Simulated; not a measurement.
# Ir₃W: crystal structure

Ir₃W, hexagonal, space group P6₃/mmc (No. 194), a = 5.490 Å and c = 4.382 Å. The picture shows the structure after relaxing cell and atoms with PBEsol.

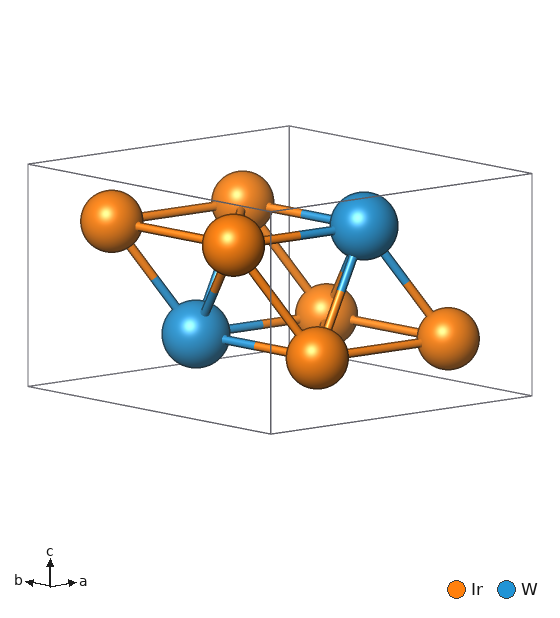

Thin lines mark the conventional cell.

Each Ir has eight Ir and four W neighbours, 2.70–2.75 Å away, at the corners of an anticuboctahedron. Each W has twelve Ir neighbours, 2.71–2.74 Å away, at the corners of an anticuboctahedron.

The conventional cell holds 2 formula units in 114.4 Å³, which makes a density of 22.08 g/cm³. The structure is taken as given: this run doesn't tell whether it is the form that the compound takes at room conditions.

Cost of the run (cell relaxation, PBEsol, Ir3W, 8 atoms, k-mesh 8×8×9, cutoff 420 eV): 1.9 min of wall time on 1 thread of Arm Neoverse V1, shared host.
